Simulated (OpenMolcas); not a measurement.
# Gd²⁺ among point charges: CASSCF levels and susceptibility, part 2 of 2

Aim: the splitting of the states of Gd²⁺ in the field of 3 point charges, its lowest levels with spin-orbit coupling and its magnetic susceptibility.

OpenMolcas 26.06; ANO-RCC-VDZP, DKH2, active space 8 electrons in 7 orbitals (4f), orbitals: highest spin of each parity. Surroundings: 3 point charges of -1.5 e arranged as a planar triangle (D3h), 2.59 Å from the ion. The steps go on from the part before.

### Step 6. RASSI: spin-orbit coupling between the states

File a.inp:

```
&RASSI
NrOfJobIphs=3 7 77 15
1 2 3 4 5 6 7
1 2 3 4 5 6 7 8 9 10 11 12 13 14 15 16 17 18 19 20 21 22 23 24 25 26 27
28 29 30 31 32 33 34 35 36 37 38 39 40 41 42 43 44 45 46 47 48 49 50 51
52 53 54 55 56 57 58 59 60 61 62 63 64 65 66 67 68 69 70 71 72 73 74 75
76 77
1 2 3 4 5 6 7 8 9 10 11 12 13 14 15
IphNames
JOB001
JOB002
JOB003
EJob
SpinOrbit
DIPRint=1.0
SOCoupling=1000.0
Subsets=2
Property=9
'ANGMOM' 1 'ANGMOM' 2 'ANGMOM' 3 'MLTPL  1' 1 'MLTPL  1' 2 'MLTPL  1' 3
'AMFI' 1 'AMFI' 2 'AMFI' 3
SOProperty=3
'ANGMOM' 1 'ANGMOM' 2 'ANGMOM' 3
```

Output:

```text
SPIN-FREE ENERGIES:
  (Shifted by EMIN (a.u.) =     -11262.7857434161)

 SF State       Relative EMIN(au)   Rel lowest level(eV)    D:o, cm**(-1)      L_eff

     1             0.0000000000        0.0000000000              0.0000         3.0
     2             0.0008135076        0.0221366701            178.5443         3.0
     3             0.0008135076        0.0221366701            178.5443         3.0
     4             0.0033589072        0.0914005213            737.1949         3.0
     5             0.0033589072        0.0914005213            737.1949         3.0
     6             0.0087575836        0.2383059899           1922.0674         3.0
     7             0.0090298638        0.2457151111           1981.8260         3.0
     8             0.1079118916        2.9364321627          23683.9226         2.0
     9             0.1087656759        2.9596648172          23871.3066         2.0
    10             0.1087656759        2.9596648172          23871.3066         2.0
    11             0.1112968558        3.0285417318          24426.8364         2.0
    12             0.1112968558        3.0285417318          24426.8364         2.0
    13             0.1244944231        3.3876658313          27323.3676         8.0
    14             0.1245227847        3.3884375920          27329.5923         8.0
    15             0.1245227847        3.3884375920          27329.5923         8.0
    16             0.1246059178        3.3906997565          27347.8379         8.0
    17             0.1246059178        3.3906997565          27347.8379         8.0
    18             0.1247167886        3.3937167051          27372.1712         8.0
    19             0.1247706811        3.3951831955          27383.9992         8.0
    20             0.1249244568        3.3993676454          27417.7491         8.0
    21             0.1249244568        3.3993676454          27417.7491         8.0
    22             0.1251276105        3.4048957398          27462.3362         8.0
    23             0.1251276105        3.4048957398          27462.3362         8.0
    24             0.1253249692        3.4102661434          27505.6514         8.0
    25             0.1253256787        3.4102854492          27505.8071         8.0
    26             0.1254298486        3.4131200557          27528.6698         8.0
    27             0.1254298486        3.4131200557          27528.6698         8.0
    28             0.1254598882        3.4139374774          27535.2627         8.0
    29             0.1254598882        3.4139374774          27535.2627         8.0
    30             0.1291494958        3.5143368142          28345.0380         4.0
    31             0.1292887510        3.5181261414          28375.6010         4.0
    32             0.1292887510        3.5181261414          28375.6010         4.0
    33             0.1297875066        3.5316979719          28485.0652         4.0
    34             0.1297875066        3.5316979719          28485.0652         4.0
    35             0.1308377584        3.5602767798          28715.5688         4.0
    36             0.1308426817        3.5604107503          28716.6493         4.0
    37             0.1328834981        3.6159441921          29164.5568         4.0
    38             0.1328834981        3.6159441921          29164.5568         4.0
    39             0.1500474386        4.0829988067          32931.6063         5.0
    40             0.1500570058        4.0832591441          32933.7060         5.0
Eigenvalues of complex Hamiltonian:
   -----------------------------------
  (Shifted by EMIN (a.u.) =     -11262.7857434161)

 SO State       Relative EMIN(au)   Rel lowest level(eV)    D:o, cm**(-1)     J-value

     1            -0.0126570450        0.0000000000              0.0000         6.0
     2            -0.0125170749        0.0038087809             30.7199         5.9
     3            -0.0125170749        0.0038087798             30.7199         5.9
     4            -0.0120827593        0.0156271080            126.0411         5.7
     5            -0.0120827594        0.0156271079            126.0411         5.7
     6            -0.0113067993        0.0367420555            296.3447         5.2
     7            -0.0113008275        0.0369045587            297.6553         5.2
     8            -0.0100640516        0.0705589451            569.0963         4.5
     9            -0.0100640516        0.0705589451            569.0963         4.5
    10            -0.0080781546        0.1245979555           1004.9503         3.5
    11            -0.0080781546        0.1245979555           1004.9503         3.5
    12            -0.0043992428        0.2247062441           1812.3781         2.0
    13            -0.0043984357        0.2247282077           1812.5552         2.0
    14            -0.0042571901        0.2285716956           1843.5551         5.0
    15            -0.0041682027        0.2309931667           1863.0855         4.9
    16            -0.0041682027        0.2309931655           1863.0855         4.9
    17            -0.0038773698        0.2389071332           1926.9160         4.5
    18            -0.0038773698        0.2389071332           1926.9160         4.5
    19            -0.0033074706        0.2544148791           2051.9944         4.0
    20            -0.0032843569        0.2550438357           2057.0673         3.9
    21            -0.0020806991        0.2877970316           2321.2396         3.1
    22            -0.0020806991        0.2877970316           2321.2396         3.1
    23             0.0010377354        0.3726539573           3005.6569         2.0
    24             0.0010377354        0.3726539573           3005.6569         2.0
    25             0.0018287198        0.3941777402           3179.2579         3.9
    26             0.0018667528        0.3952126709           3187.6052         3.8
    27             0.0018667528        0.3952126720           3187.6052         3.8
    28             0.0019884157        0.3985232860           3214.3071         3.4
    29             0.0019884157        0.3985232859           3214.3071         3.4
    30             0.0022520406        0.4056968872           3272.1661         2.6
    31             0.0022994314        0.4069864554           3282.5671         2.6
    32             0.0050480007        0.4817788363           3885.8084         2.1
    33             0.0050480007        0.4817788362           3885.8084         2.1
    34             0.0058280434        0.5030048798           4057.0080         2.0
    35             0.0058280434        0.5030048797           4057.0080         2.0
    36             0.0064737274        0.5205748355           4198.7192         2.7
    37             0.0064737274        0.5205748365           4198.7192         2.7
    38             0.0067269359        0.5274649918           4254.2921         2.9
    39             0.0083003758        0.5702804707           4599.6222         2.1
    40             0.0084951771        0.5755812837           4642.3761         2.2
    41             0.0091631580        0.5937579724           4788.9810         1.6
Weights of the five most important spin-orbit-free states for each spin-orbit state.

 SO State  Total energy (au)           Spin-free states, spin, and weights
 -------------------------------------------------------------------------------------------------------
    1        -0.012657       1 3.0  0.4655    2 3.0  0.2300    3 3.0  0.2300    4 3.0  0.0250    5 3.0  0.0250
    2        -0.012517       1 3.0  0.4298    3 3.0  0.4112    2 3.0  0.0610    5 3.0  0.0361    4 3.0  0.0360
    3        -0.012517       1 3.0  0.4298    2 3.0  0.4112    3 3.0  0.0610    4 3.0  0.0361    5 3.0  0.0360
    4        -0.012083       1 3.0  0.3263    3 3.0  0.2508    2 3.0  0.2505    5 3.0  0.1326    4 3.0  0.0088
    5        -0.012083       1 3.0  0.3263    2 3.0  0.2508    3 3.0  0.2505    4 3.0  0.1326    5 3.0  0.0088
    6        -0.011307       3 3.0  0.2585    2 3.0  0.2585    1 3.0  0.1685    5 3.0  0.1343    4 3.0  0.1343
    7        -0.011301       3 3.0  0.2589    2 3.0  0.2589    1 3.0  0.1689    4 3.0  0.1340    5 3.0  0.1340
    8        -0.010064       4 3.0  0.2373    5 3.0  0.2373    2 3.0  0.2200    3 3.0  0.2200    6 3.0  0.0314
    9        -0.010064       4 3.0  0.2373    5 3.0  0.2373    3 3.0  0.2200    2 3.0  0.2200    6 3.0  0.0314
   10        -0.008078       4 3.0  0.3921    5 3.0  0.3921    6 3.0  0.0976    7 3.0  0.0948   36 2.0  0.0100
   11        -0.008078       5 3.0  0.3921    4 3.0  0.3921    6 3.0  0.0976    7 3.0  0.0948   36 2.0  0.0100
   12        -0.004399       6 3.0  0.4981    7 3.0  0.4722   38 2.0  0.0119   37 2.0  0.0119    3 3.0  0.0020
```

Time for these steps: 63 s (1 thread of Arm Neoverse V2, shared host).

Spin-free states, with their symmetry labels:

```csv
state,degeneracy,E (cm-1),free-ion L (%)
7A2,1,0,F (100)
7E,2,179,F (100)
7E,2,737,F (100)
7A1,1,1922,F (100)
7A2,1,1982,F (100)
5A1,1,23684,D (100)
5E,2,23871,D (100)
5E,2,24427,D (100)
5A1,1,27323,L (100)
5E,2,27330,L (100)
5E,2,27348,L (100)
5A1,1,27372,L (100)
5A2,1,27384,L (100)
5E,2,27418,L (100)
5E,2,27462,L (100)
quintet,2,27506,L (100)
5E,2,27529,L (100)
5E,2,27535,L (100)
5A1,1,28345,G (100)
5E,2,28376,G (100)
5E,2,28485,G (99)
5A1,1,28716,G (99)
5A2,1,28717,G (99)
5E,2,29165,G (100)
```

With spin-orbit coupling:

```tsv
E (cm-1)	Degeneracy	Label	2S+1	J	abs mJ (%)	g
0.0	1	A1	7	5.99	0 (100)	
30.7	2	E	7	5.99	1 (100)	0.00 0.00 3.26
126.0	2	E	7	5.97	2 (100)	0.00 0.00 6.50
296.3	1	A2	7	5.95	3 (100)	
297.7	1	A1	7	5.95	3 (100)	
569.1	2	E	7	5.92	4 (100)	0.00 0.00 12.75
1005	2	E	7	5.90	5 (100)	0.00 0.00 15.57
1812	1	A2	7	5.99	6 (99)	
1813	1	A1	7	6.00	6 (100)	
1844	1	A2	7	4.97	0 (99)	
1863	2	E	7	4.95	1 (100)	0.00 0.00 3.40
1927	2	E	7	4.92	2 (100)	0.00 0.00 6.76
2052	1	A2	7	4.87	3 (100)	
2057	1	A1	7	4.86	3 (100)	
2321	2	E	7	4.85	4 (100)	0.00 0.00 12.60
3006	2	E	7	5.11	5 (100)	0.00 0.00 14.35
3179	1	A1	7	3.90	0 (100)	
3188	2	E	7	3.89	1 (100)	0.00 0.00 3.55
3214	2	E	7	3.86	2 (100)	0.00 0.00 6.97
3272	1	A2	7	3.81	3 (100)	
3283	1	A1	7	3.80	3 (100)	
3886	2	E	7	4.28	4 (100)	0.00 0.00 10.54
4057	2	E	7	2.69	2 (100)	0.00 0.00 7.03
4199	2	E	7	2.82	1 (100)	0.00 0.00 2.90
```

The table of states holds 24 of 61 computed; the rest, higher up, is left out. Labels of spin-orbit levels are those of the rotation subgroup (D3 for D3h). Principal g values are given for doublets only; a zero marks a field direction without first-order Zeeman splitting.

Powder χT (cm³ K/mol): 1.07 at 2 K, 2.68 at 5 K, 5.20 at 10 K, 8.18 at 20 K, 10.28 at 50 K, 11.04 at 100 K, 11.30 at 150 K, 11.43 at 200 K, 11.51 at 250 K, 11.56 at 300 K.

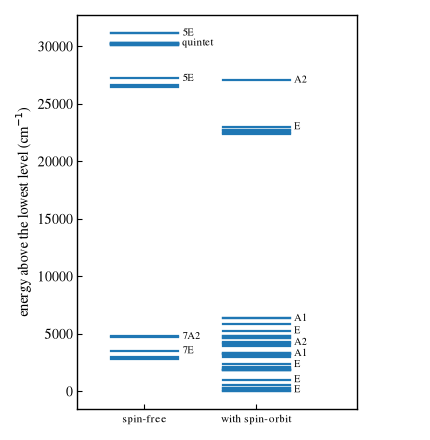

The states in the field without (left) and with (right) spin-orbit coupling.

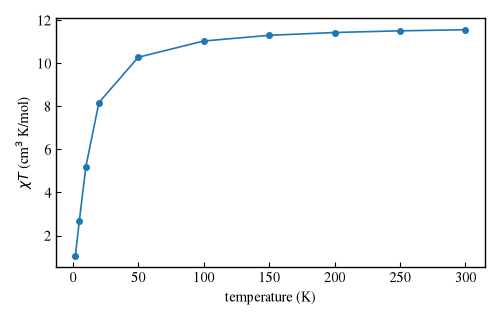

χT against temperature.

### Step 7. Summary of results

The summary covers parts 1 to 2.

| quantity | value |
| --- | --- |
| method | CASSCF |
| spin-free ground state | 7A2, 1-fold in its orbital part |
| first state of the same spin within the active space | 7E at 179 cm⁻¹ |
| lowest level | 1-fold A1 |
| next level | 30.7 cm⁻¹ |
| χT at 300 K | 11.56 cm³ K/mol |
| effective moment at 300 K | 9.61 μB |

**Reading.** The spin-free ground state (7A2) comes to 100 % from free-ion F terms and keeps the highest spin of the shell. The quintets, triplets rest on orbitals optimised for another spin in at least one step, which raises them against the optimised states. Not all states of the active space went into the spin-orbit step. The free ion's ground configuration, as NIST lists it, lies outside this active space, so the lowest level here need not be the ground level. High states of lower spin are left out of the spin-orbit mixing, and CASSCF puts spin-flip levels too high. Point charges carry no covalency, so the field is a model and not that of real ligands.
